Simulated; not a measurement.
## MgF2 (P4_2/mnm):B_Mg, thermodynamic levels from a 72-atom cell

Wanted: the transition levels of a substitutional impurity in MgF2 (P4_2/mnm), from a cell of 72 host atoms with 1 Mg taken out and 1 B put in.

Method: place-levels on PBEsol runs: charge-transition levels and formation energies with image-charge correction and potential alignment at the atomic sites; PAW set soft_1.

### Step 1. Starting point

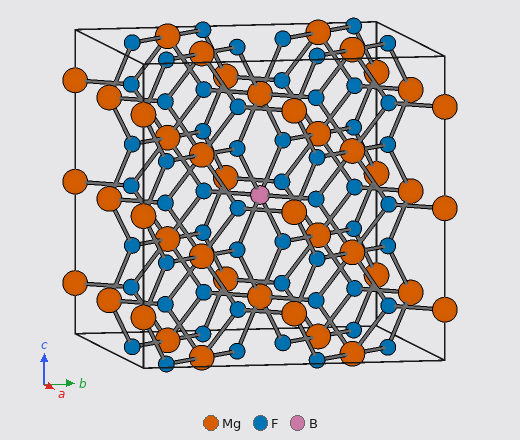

Start, viewed slightly off an axis; magnesium orange, fluorine blue, boron pink. Some periodic images of atoms are drawn too.

The cell holds 72 atoms: 23 Mg, 48 F and 1 B. Cell: a = 9.279 Å, b = 9.279 Å, c = 9.191 Å, α = 90.0°, β = 90.0°, γ = 90.0°. It derives from MgF2 (space group P4_2/mnm). Nearest the centre at fractional (0.500, 0.500, 0.667): B68 at 0.00 Å, F15 at 1.99 Å, F71 at 1.99 Å, F28 at 2.00 Å, F54 at 2.00 Å, F34 at 2.00 Å, F48 at 2.00 Å, Mg62 at 3.06 Å.

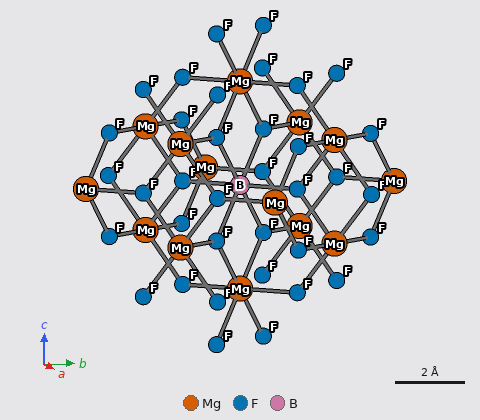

The atoms within 5 Å of the centre.

As a file:

```xyz
72
Lattice="9.2787 0.0000 0.0000 0.0000 9.2787 0.0000 0.0000 0.0000 9.1909" Properties=species:S:1:pos:R:3 pbc="T T T"
Mg    2.3197    2.3197    1.5318
Mg    0.0000    0.0000    0.0000
F     3.2315    3.2315    0.0000
F     3.7276    0.9118    1.5318
F     1.4079    1.4079    0.0000
F     0.9118    3.7276    1.5318
Mg    2.3197    2.3197    4.5955
Mg    0.0000    0.0000    3.0636
F     3.2315    3.2315    3.0636
F     3.7276    0.9118    4.5955
F     1.4079    1.4079    3.0636
F     0.9118    3.7276    4.5955
Mg    2.3197    2.3197    7.6591
Mg    0.0000    0.0000    6.1273
F     3.2315    3.2315    6.1273
F     3.7276    0.9118    7.6591
F     1.4079    1.4079    6.1273
F     0.9118    3.7276    7.6591
Mg    2.3197    6.9591    1.5318
Mg    0.0000    4.6394    0.0000
F     3.2315    7.8709    0.0000
F     3.7276    5.5512    1.5318
F     1.4079    6.0472    0.0000
F     0.9118    8.3669    1.5318
Mg    2.3197    6.9591    4.5955
Mg    0.0000    4.6394    3.0636
F     3.2315    7.8709    3.0636
F     3.7276    5.5512    4.5955
F     1.4079    6.0472    3.0636
F     0.9118    8.3669    4.5955
Mg    2.3197    6.9591    7.6591
Mg    0.0000    4.6394    6.1273
F     3.2315    7.8709    6.1273
F     3.7276    5.5512    7.6591
F     1.4079    6.0472    6.1273
F     0.9118    8.3669    7.6591
Mg    6.9591    2.3197    1.5318
Mg    4.6394    0.0000    0.0000
F     7.8709    3.2315    0.0000
F     8.3669    0.9118    1.5318
F     6.0472    1.4079    0.0000
F     5.5512    3.7276    1.5318
Mg    6.9591    2.3197    4.5955
Mg    4.6394    0.0000    3.0636
F     7.8709    3.2315    3.0636
F     8.3669    0.9118    4.5955
F     6.0472    1.4079    3.0636
F     5.5512    3.7276    4.5955
Mg    6.9591    2.3197    7.6591
Mg    4.6394    0.0000    6.1273
F     7.8709    3.2315    6.1273
F     8.3669    0.9118    7.6591
F     6.0472    1.4079    6.1273
F     5.5512    3.7276    7.6591
Mg    6.9591    6.9591    1.5318
Mg    4.6394    4.6394    0.0000
F     7.8709    7.8709    0.0000
F     8.3669    5.5512    1.5318
F     6.0472    6.0472    0.0000
F     5.5512    8.3669    1.5318
Mg    6.9591    6.9591    4.5955
Mg    4.6394    4.6394    3.0636
F     7.8709    7.8709    3.0636
F     8.3669    5.5512    4.5955
F     6.0472    6.0472    3.0636
F     5.5512    8.3669    4.5955
Mg    6.9591    6.9591    7.6591
B     4.6394    4.6394    6.1273
F     7.8709    7.8709    6.1273
F     8.3669    5.5512    7.6591
F     6.0472    6.0472    6.1273
F     5.5512    8.3669    7.6591
```

Known beforehand: the electronic dielectric constant, (2.03, 2.03, 2.06), and the static one, (5.73, 5.73, 4.84), from a response run on this crystal (DFPT, PBEsol) at that run's own cell.

The cell's shortest repeat is 9.2 Å.

### Step 2. Charge states

A transition level is the Fermi level at which two charge states cost the same, so each charge needs its own total energy, at its own relaxed structure.

Random displacements of about 0.05 Å break the site symmetry at the start, so that the relaxation can reach a distorted minimum if there is one. Forces are taken at one point at (¼, ¼, ¼). The cell holds 1 electron more than the neutral one, with a uniform background that keeps it neutral on the whole.

The sampling was tested on the host first: at the k-points planned (1x1x1 shifted 0.25 0.25 0.25) its energy lies 0.000 eV an atom from the dense-mesh value, under the bound of 0.02 eV set for this test; that bounds the host's error, not the defect's.

One state's input; the others differ in charge, spin, start and seed, and in occupations where the table says so.

File qm1.relax/input.yaml:

```yaml
crystal:
  lattice:
    - [4.63936861, 0.0, 0.0]
    - [0.0, 4.63936861, 0.0]
    - [0.0, 0.0, 3.06364118]
  atoms:
    - { symbol: Mg, position: [0.5, 0.5, 0.5] }
    - { symbol: Mg, position: [0.0, 0.0, 0.0] }
    - { symbol: F, position: [0.69653738, 0.69653738, 0.0] }
    - { symbol: F, position: [0.80346262, 0.19653738, 0.5] }
    - { symbol: F, position: [0.30346262, 0.30346262, 0.0] }
    - { symbol: F, position: [0.19653738, 0.80346262, 0.5] }
  supercell: [2, 2, 3]
  defects: [{ substitution: { at: 67, symbol: B } }]
total_charge: -1
basis:
  ecutwfc: 420
  xc_grid: 2
hamiltonian:
  xc: pbesol
  pseudopotentials: { kind: paw, paw: { folder: soft_1 }, xc_functional: pbe }
kpoints:
  mp_grid: { grid: [1, 1, 1], shift: [0.25, 0.25, 0.25] }
scf:
  occupations: { method: fixed }
  max_iter: 100
output:
  forces: true
  charged_corrections: { epsilon: [2.03, 2.03, 2.06], static_epsilon: [5.73, 5.73, 4.84] }
relax:
  f_tol: 0.02
  max_steps: 80
  random_displacement: { amplitude: 0.05, seed: 4196 }
checkpoint:
  write: "../qm1.relax.run"
  compress: false
  write_wavefunctions: true
  write_every: 100000
```

The run is started by

```sh
$ dft run input.yaml --threads 4 --pin off --max-ram 7536MiB --backend cpu --events-out ev --progress --plain --runs-dir out
```

Defect states can disperse in a cell of this size, so the energy is taken again at a 2×2×2 shifted mesh, on the relaxed structure.

The run of this state that the levels use, under PBEsol:

File qm1.point/input.yaml:

```yaml
crystal:
  checkpoint: "../qm1.relax.run"
  host: checkpoint
total_charge: -1
basis:
  ecutwfc: 420
  xc_grid: 2
hamiltonian:
  xc: pbesol
  pseudopotentials: { kind: paw, paw: { folder: soft_1 }, xc_functional: pbe }
kpoints:
  mp_grid: { grid: [2, 2, 2], shift: [0.5, 0.5, 0.5] }
scf:
  occupations: { method: fermi_dirac, width: 0.01 }
  max_iter: 100
output:
  forces: true
  eigenvalues: true
  charged_corrections:
    epsilon: [2.03, 2.03, 2.06]
    static_epsilon: [5.73, 5.73, 4.84]
    defect_position: [0.5, 0.5, 0.666667]
  eigenstates: { localisation: true }
  populations: true
  band_densities: [{ bands: [v1, v1] }, { bands: [c1, c1] }]
  write_density: true
  write_potential: true
  volumetric_format: npy
  elf: true
checkpoint:
  read: "../qm1.relax.run"
  write: "../qm1.point.run"
  compress: false
  write_wavefunctions: false
  write_every: 100000
```

Relaxations under PBEsol at one point at (¼, ¼, ¼); times on 4 threads of Arm Neoverse V1, shared host:

```tsv
charge	moment (μB)	occupations	outcome	steps	largest displacement against the far atoms (Å)	time
−1	0	fixed	converged	6	0.23	81 s
0	1	fixed	converged	12	0.65	5.1 min
+1	0	fixed	converged	14	0.80	3 min
```

Single points under PBEsol at a 2×2×2 shifted mesh; times on 4 threads of Arm Neoverse V1, shared host:

```tsv
charge	moment (μB)	occupations	outcome	time
−1	0	fermi-dirac	converged	84 s
0	1	fermi-dirac	converged	3.6 min
+1	0	fermi-dirac	converged	93 s
```

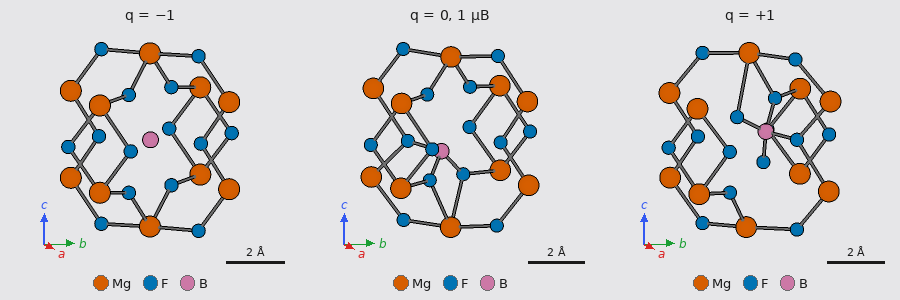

The structures near the centre after relaxation with PBEsol, by charge.

Distances (Å) from B68 to the nearest atoms after relaxation with PBEsol:

```tsv
charge	moment (μB)	1.	2.	3.	4.	5.	6.
−1	0	F 2.10	F 2.12	F 2.21	F 2.22	F 2.22	F 2.23
0	1	F 1.45	F 1.47	F 1.47	F 2.56	F 2.65	F 2.65
+1	0	F 1.38	F 1.40	F 1.44	F 1.46	F 2.69	F 2.71
```

### Step 3. Placing the levels, PBEsol

A charged cell interacts with its images and the background, and its potential has another zero than the host's. place-levels removes the first by a point-charge model, screened by the static dielectric constant since the ions have relaxed around the charge, and the second by comparing potentials at atoms far from the defect.

The host is a run of the defect-free crystal in the same cutoffs, grids and k-points, so that basis and sampling errors cancel in part in the differences. Its band edges come from a run of the primitive cell that searches the zone for them. The host is run in a cell of 18 atoms on a matching mesh. Chemical potentials are energies per atom of Mg (hcp) and B (alpha-rhombohedral (B12)), run with the same functional and cutoff.

File levels.point.yaml:

```yaml
host:
  run: host.point.run
  levels_from: { run: edges.point.run }
states: [qm1.point.run, q0_M1.point.run, qp1.point.run]
geometry_from:
  qm1.point.run: qm1.relax.run
  q0_M1.point.run: q0_M1.relax.run
  qp1.point.run: qp1.relax.run
  host.point.run: host.relax.run
chemical_potentials:
  Mg:
    energy: -1912.054729
    dataset: "<sha256 of the dataset>"
  B:
    energy: -152.669504
    dataset: <sha256 of the dataset>
epsilon: [2.03, 2.03, 2.06]
static_epsilon: [5.73, 5.73, 4.84]
vertical:
  - { from: qm1.point.run, to: qm1.point_neutral.run }
  - { from: qp1.point.run, to: qp1.point_neutral.run }
```

The run is started by

```sh
$ dft place-levels levels.point.yaml -- --threads 4 --pin off --max-ram 7536MiB
```

Numbers of over 12 decimals in the logs are rounded to 6 here.

Log:

```text
[... repeated set-up lines and file paths are left out, and long positions are rounded to six places ...]
(+1/0) 6.263 eV above the valence edge, 0.624 eV under the conduction edge
(0/-1) 6.634 eV above the valence edge, 0.253 eV under the conduction edge
formation energy of charge +1: +1.427 eV with the Fermi level at the valence edge
formation energy of charge 0: +7.690 eV with the Fermi level at the valence edge
formation energy of charge -1: +14.325 eV with the Fermi level at the valence edge
vertical -1 to 0: no energy, since no alignment is typed
  the change from vertical[0].from (qm1.point.run) to vertical[0].to (qm1.point_neutral.run): by its potential at epsilon [2.03, 2.03, 2.06] it stands at 0.500 0.502 0.667, with an rms radius of about 2.0 Å (1.1 1.1 1.2 Å across the planes of the cell's [...]
vertical +1 to 0: no energy, since no alignment is typed
  the change from vertical[1].from (qp1.point.run) to vertical[1].to (qp1.point_neutral.run): by its potential at epsilon [2.03, 2.03, 2.06] it stands at 0.493 0.591 0.021, with an rms radius of about 5.4 Å (3.0 2.8 3.5 Å across the planes of the cell's [...]
  edges by pbesol of host.levels_from (edges.point.run), its mesh sampled to repeats of 27.57 Å (the valence edge +0.099 eV and the conduction edge -0.585 eV from those of the host's own run), gap 6.887 eV; the host is sampled to repeats of 26.12 Å
  the defect's cells are sampled to repeats of 26.12 Å, like sampling
  charge +1: -82672.1647 eV with its correction of +0.214 eV, at epsilon [5.73, 5.73, 4.84], aligned at sites: -0.1930 eV, mean over 37 atomic sites at or beyond 4.60 Å from the defect at [0.5000, 0.5000, 0.6667], with +0.000000 for the charge's moments and [...]
  charge 0: +0.068 eV for its dipole among its images, +0.000 omitted
  charge -1: -82654.8571 eV with its correction of +0.502 eV, at epsilon [5.73, 5.73, 4.84], aligned at sites: -0.0951 eV, mean over 37 atomic sites at or beyond 4.60 Å from the defect at [0.5000, 0.5000, 0.6667], with -0.028903 for the charge's moments and [...]
  of states[2] (qp1.point.run): it parts from the run at its places by a charge that spreads by about 3.5 Å along one vector (1.6 Å or more is wide), by its potential at epsilon [2.03, 2.03, 2.06], taken for that of held ions (one typed too small widens it), [...]
  of states[1] (q0_M1.point.run): its alignment with the host at atomic sites is doubtful: the mean over the far sites moves by +0.0537 eV from their farther parts to their nearer, more than 0.05 eV. [...]
  of vertical[1].from (qp1.point.run): its displacements don't fall off away from the defect: farther atoms stand 0.044 Å off the host's places. [...]
  of vertical[1].to (qp1.point_neutral.run): its displacements don't fall off away from the defect: farther atoms stand 0.044 Å off the host's places. [...]
```

It took 0.4 s on 4 threads of Arm Neoverse V1, shared host.

Levels between the charges placed, in eV above the valence top:

```tsv
	gap (eV)	(+1/0)	(0/−1)
PBEsol	6.89	6.26	6.63
```

Corrections by state:

```tsv
charge	moment (μB)	image terms and alignment (eV)	band filling (eV)	ε used	over the lowest of its charge, as the program ranks them, band filling apart (eV)
+1	0.0	0.214	-	principal values (4.84, 5.73, 5.73)	0.000
0	1.0	0.068	-	-	0.000
−1	0.0	0.502	-	principal values (4.84, 5.73, 5.73)	0.000
```

The charged structures listed were also run neutral, and place-levels reads from each pair, by the potential or the spins, how wide the charge is by which they differ; that can be the carrier of either run.

```tsv
charge	rms radius (Å)	spread where it is widest against the cell (Å)	wide from (Å)	reading
+1	5.4	3.49	1.59	wide
−1	2.0	1.24	1.59	narrow
```

The neutral runs of these pairs need not share the spin of the lowest neutral state, and very wide values only mean spread over the cell.

From the program's caveats on the states, each cut to its opening words:

- charge +1: it parts from the run at its places by a charge that spreads by about 3.5 Å along one vector (1.6 Å or more is wide), by its potential at epsilon [2.03, 2.03, [...]
- charge +1: its alignment with the host at atomic sites is doubtful: the mean over the far sites moves by +0.0699 eV from their farther parts to their nearer, more than [...]
- charge +1: the far atoms show a dipole or second moment of the defect's charge, for which the correction takes or leaves out 0.081 eV: further moments aren't read, and [...]
- charge +1: its displacements don't fall off away from the defect: farther atoms stand 0.044 Å off the host's places
- charge 0 (1 μB): its alignment with the host at atomic sites is doubtful: the mean over the far sites moves by +0.0537 eV from their farther parts to their nearer, more than [...]
- charge 0 (1 μB): the far atoms show a dipole or second moment of the defect's charge, for which the correction takes or leaves out 0.068 eV: further moments aren't read, and [...]
- charge 0 (1 μB): its displacements don't fall off away from the defect: farther atoms stand 0.026 Å off the host's places
- charge 0 (1 μB): flagged: stability check not made

The host's formation energy from the elements is -3.531 eV per atom; it sets how far the chemical potentials can move.

Limit set by the element alone; other compounds of these elements are not counted. Chemical potentials from the elements' reference states: F 0.00 eV, Mg -10.59 eV, B 0.00 eV. Formation energies (F-rich), with the Fermi level at the valence top and at the conduction bottom (gap 6.89 eV):

```tsv
charge	at valence top (eV)	at conduction bottom (eV)	correction included (eV)
+1	-9.17	-2.28	0.21
0	-2.90	-2.90	0.07
−1	3.73	-3.16	0.50
```

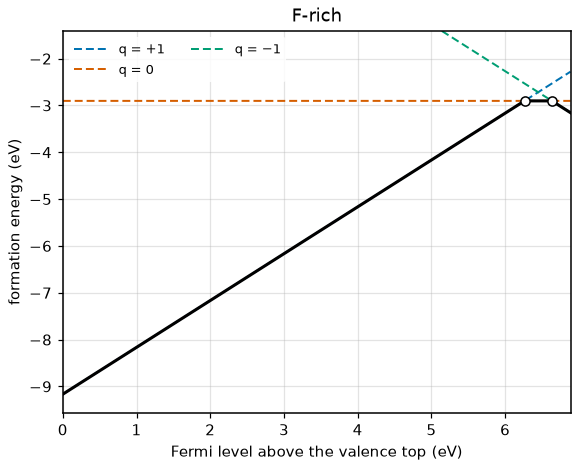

Formation energy against Fermi level; the thick line follows the lowest charge state and circles mark the transition levels.

Limit set by the element alone; other compounds of these elements are not counted. Chemical potentials from the elements' reference states: Mg 0.00 eV, F -5.30 eV, B 0.00 eV. Formation energies (Mg-rich), with the Fermi level at the valence top and at the conduction bottom (gap 6.89 eV):

```tsv
charge	at valence top (eV)	at conduction bottom (eV)	correction included (eV)
+1	1.43	8.31	0.21
0	7.69	7.69	0.07
−1	14.32	7.44	0.50
```

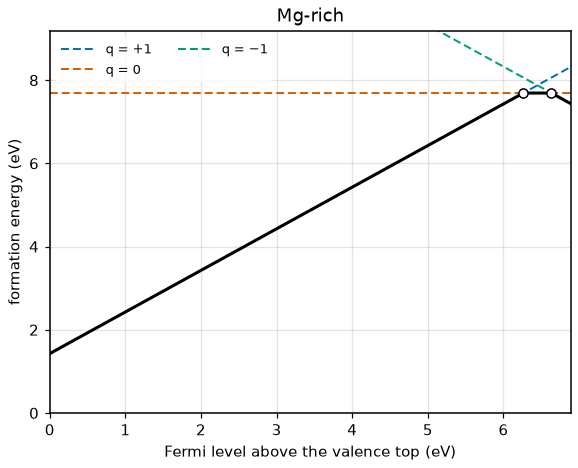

Formation energy against Fermi level; the thick line follows the lowest charge state and circles mark the transition levels.

### Step 4. Effect of the sampling

The relaxations' own energies give the levels at their sampling, for comparison.

File levels.relax_mesh.yaml:

```yaml
host:
  run: host.relax.run
  levels_from: { run: edges.relax.run }
states: [qm1.relax.run, q0_M1.relax.run, qp1.relax.run]
chemical_potentials:
  Mg:
    energy: -1912.054729
    dataset: "<sha256 of the dataset>"
  B:
    energy: -152.669504
    dataset: <sha256 of the dataset>
```

The run is started by

```sh
$ dft place-levels levels.relax_mesh.yaml -- --threads 4 --pin off --max-ram 7536MiB
```

Log:

```text
(+1/0) 6.264 eV above the valence edge, 0.623 eV under the conduction edge
(0/-1) 6.635 eV above the valence edge, 0.253 eV under the conduction edge
formation energy of charge +1: +1.427 eV with the Fermi level at the valence edge
formation energy of charge 0: +7.692 eV with the Fermi level at the valence edge
formation energy of charge -1: +14.326 eV with the Fermi level at the valence edge
  edges by pbesol of host.levels_from (edges.relax.run), its mesh sampled to repeats of 27.57 Å (the valence edge +0.099 eV and the conduction edge -0.585 eV from those of the host's own run), gap 6.887 eV; the host is sampled to repeats of 13.06 Å
[... the lines on each state left out ...]
```

It took 0.15 s on 4 threads.

Levels between neighbouring charges, in eV above the valence top:

```tsv
	gap (eV)	(+1/0)	(0/−1)
one point at (¼, ¼, ¼)	6.89	6.26	6.63
a 2×2×2 shifted mesh	6.89	6.26	6.63
```

Going from one point at (¼, ¼, ¼) to a 2×2×2 shifted mesh moves the levels that carry no band-filling term by up to 0.00 eV and formation energies against the elements by up to 0.00 eV.

### Step 5. Outcome

```
gap of the host                                                          : 6.89 eV (PBEsol)
level (plus 1/0)                                                         : 6.26 eV above the valence top
level (0/minus 1)                                                        : 6.63 eV above the valence top
lowest of the charges placed, just above the valence top (0.02 eV)       : +1
lowest of the charges placed, just below the conduction bottom (0.02 eV) : −1
lowest formation energy at mid-gap of the charges run, F-rich            : -5.72 eV
lowest formation energy at mid-gap of the charges run, Mg-rich           : 4.87 eV
```

**Reading.** Of the charges placed (−1, 0 and +1), the lowest changes at 6.26 eV (+1/0) and 6.63 eV (0/−1) above the valence top, in a gap of 6.89 eV. (0/−1) lies nearer to a band edge than the share of the finite-size correction in it (0.43 eV), and that correction holds for a localised charge alone. Charges above +1 and below −1 were not placed, so these runs say nothing of levels that involve them. States placed: +1 at 0 μB; 0 at 1 μB; −1 at 0 μB. Other spin states or structures, where not listed, weren't placed. B is taken at its element; compounds, which aren't counted here, bound the chemical potentials and would shift these formation energies. The lowest formation energy (F-rich) is negative across the gap, so the defect would form by itself: these chemical potentials lie beyond what competing compounds allow, or the host is unstable against it. Going from one point at (¼, ¼, ¼) to a 2×2×2 shifted mesh moves the levels that carry no band-filling term by up to 0.00 eV and formation energies against the elements by up to 0.00 eV. The program doubts the alignment of potentials for at least one state, a sign that the cell is small. Limits: PBEsol makes the gap too small and tends to spread out bound carriers; where a gas molecule sets a chemical potential or the host's formation energy, its binding is uncorrected.

[Logs are printed without paths, hosts, clocks, repeated set-up lines and the standing remarks that a program may print on its own settings, such as how far it seeks lower states.]

[Hosts, paths, dates, database ids (printed as entryN), source tags and the programs' standing remarks are cut or masked in the printed files.]

[Where a table of states has a column of steps, it counts the stored structures, which are thinned; the runs took as many ionic steps or more.]

[A defect's name tells the site on which it was built; relaxed atoms can leave that site.]

[For some hosts the program warned that the k-mesh of the response run may be too coarse for force constants and the static dielectric constant; such warnings are not shown here.]
